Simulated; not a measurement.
**GaPH (doublet): PBE, BLYP, r2SCAN, B97M-V, PBE0, B3LYP, wB97M-V, B2PLYP over vertical spin and charge gaps, def2-QZVPP**

Aim: run GaPH (doublet) with these functionals over vertical spin and charge gaps, and hold them against the top wave-function level at the same points.

Method: def2-QZVPP, all electrons in the functionals, frozen cores in the correlation of double hybrids and RPA; program: unnamed code, Gaussian basis.

The runs, in order: PBE, BLYP, r2SCAN, B97M-V, PBE0, B3LYP, wB97M-V, B2PLYP, at charge 0, doublet; charge 0, quartet; charge 1, singlet; charge 1, triplet.

8 further runs of the same task are left out: 8 set aside as unsound or not needed.

## (1) What is computed

The geometry is a PBE0/def2-TZVP stationary point (not a proven minimum). No spin-orbit coupling is included. The filled d shell of Ga may be among the frozen orbitals whatever the setting's name suggests; the logs give the count.

3 atoms, charge 0, spin multiplicity 2.

Atoms are counted from 1 here; the program's logs count them from 0.

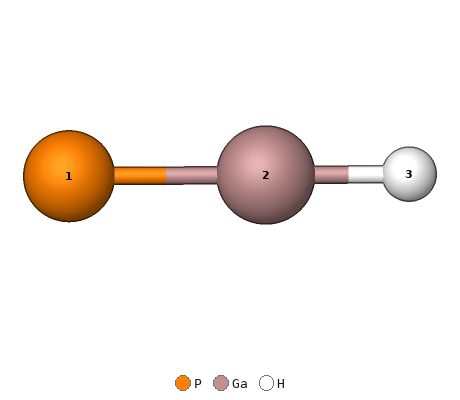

The geometry (phosphorus orange, gallium pink, hydrogen white); atoms are numbered from 1 in the order of the file.

Geometry (Å):

```xyz
3
GaHP
P     0.0000    0.0000    1.9358
Ga    0.0000    0.0000   -0.1922
H     0.0000    0.0000   -1.7436
```

No dispersion term is added; B97M-V, wB97M-V hold VV10 nonlocal correlation. B3LYP takes the VWN-RPA correlation.

The geometry shown and the zero of energy belong to the point charge 0, doublet. The yardstick, RCCSD(T), and other wave-function levels (R restricted, U unrestricted, valence and pair active spaces) come from earlier runs.

## (2) PBE, charge 0, doublet

in.yaml

```yaml
crystal:
  periodic: [false, false, false]
  atoms:
    - {symbol: P, position_ang: [0.000000, 0.000000, 1.935800]}
    - {symbol: Ga, position_ang: [0.000000, 0.000000, -0.192200]}
    - {symbol: H, position_ang: [0.000000, 0.000000, -1.743600]}
basis:
  gaussian: {orbitals: "def2-QZVPP.json"}
magnetization: {spin_polarized: true, initial_magnetization: 1}
hamiltonian: {xc: {name: PBE}}
output: {orbitals: {seedname: orbitals}}
```

The run is started by

```sh
$ dft run in.yaml --threads 1 --pin off --events-out ev --progress --plain --max-ram 2393MiB
```

Output, shortened:

```text
Functional definition: PBE
  name "PBE"
  cite "Perdew, Burke & Ernzerhof, Phys. Rev. Lett. 77, 3865 (1996) doi:10.1103/PhysRevLett.77.3865"
  parent pbe
[...]
917 factors; their error is unknown
[...]
mean field -61670.96119317 eV, -2266.3660217702 hartree, gradient 4.4e-5 eV, S^2 0.755245; 1 other end points of the search recorded, 0 dependent functions left out
reference -61670.96123188 eV, -2266.3660231926 hartree; 24, 23 occupied and 165, 166 virtual orbitals, 917 factors
Total energy: -61670.96123188 eV, -2266.3660231926 hartree
```

Wall time 15 s (1 thread of Arm Neoverse N1, shared host); peak memory 0.35 GiB.

From the report: ⟨S²⟩ of the determinant 0.755 (pure doublet: 0.75).

## (3) PBE, charge 0, quartet

in.yaml: that of step 2 with these lines changed.

```diff
@@ -8,3 +8,3 @@
   gaussian: {orbitals: "def2-QZVPP.json"}
-magnetization: {spin_polarized: true, initial_magnetization: 1}
+magnetization: {spin_polarized: true, initial_magnetization: 3}
 hamiltonian: {xc: {name: PBE}}
```

The command is unchanged.

Output, shortened:

```text
Functional definition: PBE
  name "PBE"
  cite "Perdew, Burke & Ernzerhof, Phys. Rev. Lett. 77, 3865 (1996) doi:10.1103/PhysRevLett.77.3865"
  parent pbe
[...]
917 factors; their error is unknown
[...]
mean field -61668.38107432 eV, -2266.2712041514 hartree, gradient 3.6e-5 eV, S^2 3.759519; 10 other end points of the search recorded, 0 dependent functions left out
reference -61668.38111717 eV, -2266.2712057260 hartree; 25, 22 occupied and 164, 167 virtual orbitals, 917 factors
Total energy: -61668.38111717 eV, -2266.2712057260 hartree
```

Wall time 44 s (1 thread of Arm Neoverse N1, shared host); peak memory 0.42 GiB.

From the report: ⟨S²⟩ of the determinant 3.760 (pure quartet: 3.75).

From charge 0, doublet: +2.580 eV.

## (4) PBE, charge 1, singlet

in.yaml: that of step 3 with these lines changed.

```diff
@@ -8,3 +8,4 @@
   gaussian: {orbitals: "def2-QZVPP.json"}
-magnetization: {spin_polarized: true, initial_magnetization: 3}
+total_charge: 1
+magnetization: {spin_polarized: true, initial_magnetization: 0}
 hamiltonian: {xc: {name: PBE}}
```

Same command.

Output, shortened:

```text
Functional definition: PBE
  name "PBE"
  cite "Perdew, Burke & Ernzerhof, Phys. Rev. Lett. 77, 3865 (1996) doi:10.1103/PhysRevLett.77.3865"
  parent pbe
[...]
917 factors; their error is unknown
[...]
mean field -61662.63526718 eV, -2266.0600496333 hartree, gradient 1.4e-5 eV, S^2 1.009013; 9 other end points of the search recorded, 0 dependent functions left out
reference -61662.63530789 eV, -2266.0600511296 hartree; 23, 23 occupied and 166, 166 virtual orbitals, 917 factors
Total energy: -61662.63530789 eV, -2266.0600511296 hartree
```

Run time: 71 s. Hardware: 1 thread of Arm Neoverse N1, shared host; peak memory 0.47 GiB.

From the report: ⟨S²⟩ of the determinant 1.009 (pure singlet: 0.00). The determinant is far from a pure spin state, so its energy mixes those of several spin states (harmless only where they are near-degenerate, as at dissociation).

From charge 0, doublet: +8.326 eV.

## (5) PBE, charge 1, triplet

in.yaml: that of step 4 with these lines changed.

```diff
@@ -9,3 +9,3 @@
 total_charge: 1
-magnetization: {spin_polarized: true, initial_magnetization: 0}
+magnetization: {spin_polarized: true, initial_magnetization: 2}
 hamiltonian: {xc: {name: PBE}}
```

Launched as before.

Output, shortened:

```text
Functional definition: PBE
  name "PBE"
  cite "Perdew, Burke & Ernzerhof, Phys. Rev. Lett. 77, 3865 (1996) doi:10.1103/PhysRevLett.77.3865"
  parent pbe
[...]
917 factors; their error is unknown
[...]
mean field -61662.92846525 eV, -2266.0708244640 hartree, gradient 3.7e-5 eV, S^2 2.005938; 0 other end points of the search recorded, 0 dependent functions left out
reference -61662.92850787 eV, -2266.0708260301 hartree; 24, 22 occupied and 165, 167 virtual orbitals, 917 factors
Total energy: -61662.92850787 eV, -2266.0708260301 hartree
```

Run time: 8.5 s. Hardware: 1 thread of Arm Neoverse N1, shared host.

From the report: ⟨S²⟩ of the determinant 2.006 (pure triplet: 2.00).

From charge 0, doublet: +8.033 eV.

## (6) BLYP, charge 0, doublet

in.yaml: that of step 5 with these lines changed.

```diff
@@ -8,5 +8,3 @@
   gaussian: {orbitals: "def2-QZVPP.json"}
-total_charge: 1
-magnetization: {spin_polarized: true, initial_magnetization: 2}
-hamiltonian: {xc: {name: PBE}}
-output: {orbitals: {seedname: orbitals}}
+magnetization: {spin_polarized: true, initial_magnetization: 1}
+hamiltonian: {xc: {name: BLYP}}
```

The command is unchanged.

Output, shortened:

```text
Functional definition: BLYP
  name "BLYP"
  cite "Becke, Phys. Rev. A 38, 3098 (1988) doi:10.1103/PhysRevA.38.3098"
  cite "Lee, Yang & Parr, Phys. Rev. B 37, 785 (1988) doi:10.1103/PhysRevB.37.785"
[...]
917 factors; their error is unknown
[...]
mean field -61685.29636434 eV, -2266.8928295939 hartree, gradient 4.9e-5 eV, S^2 0.754023; 1 other end points of the search recorded, 0 dependent functions left out
reference -61685.29663898 eV, -2266.8928396866 hartree; 24, 23 occupied and 165, 166 virtual orbitals, 917 factors
Total energy: -61685.29663898 eV, -2266.8928396866 hartree
```

Run time: 17 s. Hardware: 1 thread of Arm Neoverse N1, shared host; peak memory 0.36 GiB.

From the report: ⟨S²⟩ of the determinant 0.754 (pure doublet: 0.75).

## (7) BLYP, charge 0, quartet

in.yaml: that of step 6 with these lines changed.

```diff
@@ -8,3 +8,3 @@
   gaussian: {orbitals: "def2-QZVPP.json"}
-magnetization: {spin_polarized: true, initial_magnetization: 1}
+magnetization: {spin_polarized: true, initial_magnetization: 3}
 hamiltonian: {xc: {name: BLYP}}
```

Same command.

Output, shortened:

```text
Functional definition: BLYP
  name "BLYP"
  cite "Becke, Phys. Rev. A 38, 3098 (1988) doi:10.1103/PhysRevA.38.3098"
  cite "Lee, Yang & Parr, Phys. Rev. B 37, 785 (1988) doi:10.1103/PhysRevB.37.785"
[...]
917 factors; their error is unknown
[...]
mean field -61682.58382380 eV, -2266.7931455676 hartree, gradient 1.8e-5 eV, S^2 3.756649; 11 other end points of the search recorded, 0 dependent functions left out
reference -61682.58410469 eV, -2266.7931558903 hartree; 25, 22 occupied and 164, 167 virtual orbitals, 917 factors
Total energy: -61682.58410469 eV, -2266.7931558903 hartree
```

Wall time 62 s (1 thread of Arm Neoverse N1, shared host); peak memory 0.43 GiB.

From the report: ⟨S²⟩ of the determinant 3.757 (pure quartet: 3.75).

From charge 0, doublet: +2.713 eV.

## (8) BLYP, charge 1, singlet

in.yaml: that of step 7 with these lines changed.

```diff
@@ -8,3 +8,4 @@
   gaussian: {orbitals: "def2-QZVPP.json"}
-magnetization: {spin_polarized: true, initial_magnetization: 3}
+total_charge: 1
+magnetization: {spin_polarized: true, initial_magnetization: 0}
 hamiltonian: {xc: {name: BLYP}}
```

Same command.

Output, shortened:

```text
Functional definition: BLYP
  name "BLYP"
  cite "Becke, Phys. Rev. A 38, 3098 (1988) doi:10.1103/PhysRevA.38.3098"
  cite "Lee, Yang & Parr, Phys. Rev. B 37, 785 (1988) doi:10.1103/PhysRevB.37.785"
[...]
917 factors; their error is unknown
[...]
mean field -61677.10812000 eV, -2266.5919171646 hartree, gradient 6.5e-6 eV, S^2 1.006941; 10 other end points of the search recorded, 0 dependent functions left out
reference -61677.10840200 eV, -2266.5919275277 hartree; 23, 23 occupied and 166, 166 virtual orbitals, 917 factors
Total energy: -61677.10840200 eV, -2266.5919275277 hartree
```

Run time: 67 s. Hardware: 1 thread of Arm Neoverse N1, shared host; peak memory 0.43 GiB.

From the report: ⟨S²⟩ of the determinant 1.007 (pure singlet: 0.00). The determinant is far from a pure spin state, so its energy mixes those of several spin states (harmless only where they are near-degenerate, as at dissociation).

From charge 0, doublet: +8.188 eV.

## (9) BLYP, charge 1, triplet

in.yaml: that of step 8 with these lines changed.

```diff
@@ -9,3 +9,3 @@
 total_charge: 1
-magnetization: {spin_polarized: true, initial_magnetization: 0}
+magnetization: {spin_polarized: true, initial_magnetization: 2}
 hamiltonian: {xc: {name: BLYP}}
```

Launched as before.

Output, shortened:

```text
Functional definition: BLYP
  name "BLYP"
  cite "Becke, Phys. Rev. A 38, 3098 (1988) doi:10.1103/PhysRevA.38.3098"
  cite "Lee, Yang & Parr, Phys. Rev. B 37, 785 (1988) doi:10.1103/PhysRevB.37.785"
[...]
917 factors; their error is unknown
[...]
mean field -61677.33532240 eV, -2266.6002666987 hartree, gradient 4.7e-5 eV, S^2 2.004379; 0 other end points of the search recorded, 0 dependent functions left out
reference -61677.33560646 eV, -2266.6002771377 hartree; 24, 22 occupied and 165, 167 virtual orbitals, 917 factors
Total energy: -61677.33560646 eV, -2266.6002771377 hartree
```

It took 11 s on 1 thread of Arm Neoverse N1, shared host.

From the report: ⟨S²⟩ of the determinant 2.004 (pure triplet: 2.00).

From charge 0, doublet: +7.961 eV.

## (10) r2SCAN, charge 0, doublet

in.yaml: that of step 9 with these lines changed.

```diff
@@ -8,4 +8,3 @@
   gaussian: {orbitals: "def2-QZVPP.json"}
-total_charge: 1
-magnetization: {spin_polarized: true, initial_magnetization: 2}
-hamiltonian: {xc: {name: BLYP}}
+magnetization: {spin_polarized: true, initial_magnetization: 1}
+hamiltonian: {xc: {name: r2SCAN}}
```

Same command.

Output, shortened:

```text
Functional definition: r2SCAN
  name "r2SCAN"
  cite "Furness, Kaplan, Ning, Perdew & Sun, J. Phys. Chem. Lett. 11, 8208 (2020) doi:10.1021/acs.jpclett.0c02405"
  cite "Furness, Kaplan, Ning, Perdew & Sun, J. Phys. Chem. Lett. 11, 9248 (2020) doi:10.1021/acs.jpclett.0c03077"
  parent r2scan
[...]
917 factors; their error is unknown
[...]
mean field -61682.04102311 eV, -2266.7731980102 hartree, gradient 5.3e-5 eV, S^2 0.760673; 3 other end points of the search recorded, 0 dependent functions left out
reference -61682.04104149 eV, -2266.7731986857 hartree; 24, 23 occupied and 165, 166 virtual orbitals, 917 factors
Total energy: -61682.04104149 eV, -2266.7731986857 hartree
```

Wall time 40 s (1 thread of Arm Neoverse N1, shared host); peak memory 0.4 GiB.

From the report: ⟨S²⟩ of the determinant 0.761 (pure doublet: 0.75).

## (11) r2SCAN, charge 0, quartet

in.yaml: that of step 10 with these lines changed.

```diff
@@ -8,3 +8,3 @@
   gaussian: {orbitals: "def2-QZVPP.json"}
-magnetization: {spin_polarized: true, initial_magnetization: 1}
+magnetization: {spin_polarized: true, initial_magnetization: 3}
 hamiltonian: {xc: {name: r2SCAN}}
```

Launched as before.

Output, shortened:

```text
Functional definition: r2SCAN
  name "r2SCAN"
  cite "Furness, Kaplan, Ning, Perdew & Sun, J. Phys. Chem. Lett. 11, 8208 (2020) doi:10.1021/acs.jpclett.0c02405"
  cite "Furness, Kaplan, Ning, Perdew & Sun, J. Phys. Chem. Lett. 11, 9248 (2020) doi:10.1021/acs.jpclett.0c03077"
  parent r2scan
[...]
917 factors; their error is unknown
[...]
mean field -61679.58710616 eV, -2266.6830182257 hartree, gradient 4.0e-5 eV, S^2 3.770774; 7 other end points of the search recorded, 0 dependent functions left out
reference -61679.58712541 eV, -2266.6830189329 hartree; 25, 22 occupied and 164, 167 virtual orbitals, 917 factors
Total energy: -61679.58712541 eV, -2266.6830189329 hartree
```

It took 75 s on 1 thread of Arm Neoverse N1, shared host; peak memory 0.43 GiB.

From the report: ⟨S²⟩ of the determinant 3.771 (pure quartet: 3.75).

From charge 0, doublet: +2.454 eV.

## (12) r2SCAN, charge 1, singlet

in.yaml: that of step 11 with these lines changed.

```diff
@@ -8,3 +8,4 @@
   gaussian: {orbitals: "def2-QZVPP.json"}
-magnetization: {spin_polarized: true, initial_magnetization: 3}
+total_charge: 1
+magnetization: {spin_polarized: true, initial_magnetization: 0}
 hamiltonian: {xc: {name: r2SCAN}}
```

Launched as before.

Output, shortened:

```text
Functional definition: r2SCAN
  name "r2SCAN"
  cite "Furness, Kaplan, Ning, Perdew & Sun, J. Phys. Chem. Lett. 11, 8208 (2020) doi:10.1021/acs.jpclett.0c02405"
  cite "Furness, Kaplan, Ning, Perdew & Sun, J. Phys. Chem. Lett. 11, 9248 (2020) doi:10.1021/acs.jpclett.0c03077"
  parent r2scan
[...]
917 factors; their error is unknown
[...]
mean field -61673.78851236 eV, -2266.4699238338 hartree, gradient 1.4e-5 eV, S^2 1.018881; 7 other end points of the search recorded, 0 dependent functions left out
reference -61673.78852769 eV, -2266.4699243973 hartree; 23, 23 occupied and 166, 166 virtual orbitals, 917 factors
Total energy: -61673.78852769 eV, -2266.4699243973 hartree
```

Wall time 2 min (1 thread of Arm Neoverse N1, shared host); peak memory 0.49 GiB.

From the report: ⟨S²⟩ of the determinant 1.019 (pure singlet: 0.00). The determinant is far from a pure spin state, so its energy mixes those of several spin states (harmless only where they are near-degenerate, as at dissociation).

From charge 0, doublet: +8.253 eV.

## (13) r2SCAN, charge 1, triplet

in.yaml: that of step 12 with these lines changed.

```diff
@@ -9,3 +9,3 @@
 total_charge: 1
-magnetization: {spin_polarized: true, initial_magnetization: 0}
+magnetization: {spin_polarized: true, initial_magnetization: 2}
 hamiltonian: {xc: {name: r2SCAN}}
```

Launched as before.

Output, shortened:

```text
Functional definition: r2SCAN
  name "r2SCAN"
  cite "Furness, Kaplan, Ning, Perdew & Sun, J. Phys. Chem. Lett. 11, 8208 (2020) doi:10.1021/acs.jpclett.0c02405"
  cite "Furness, Kaplan, Ning, Perdew & Sun, J. Phys. Chem. Lett. 11, 9248 (2020) doi:10.1021/acs.jpclett.0c03077"
  parent r2scan
[...]
917 factors; their error is unknown
[...]
mean field -61674.01642127 eV, -2266.4782993321 hartree, gradient 6.3e-5 eV, S^2 2.011268; 0 other end points of the search recorded, 0 dependent functions left out
reference -61674.01643688 eV, -2266.4782999054 hartree; 24, 22 occupied and 165, 167 virtual orbitals, 917 factors
Total energy: -61674.01643688 eV, -2266.4782999054 hartree
```

Run time: 22 s. Hardware: 1 thread of Arm Neoverse N1, shared host; peak memory 0.27 GiB.

From the report: ⟨S²⟩ of the determinant 2.011 (pure triplet: 2.00).

From charge 0, doublet: +8.025 eV.

[end of part 1 of 3]
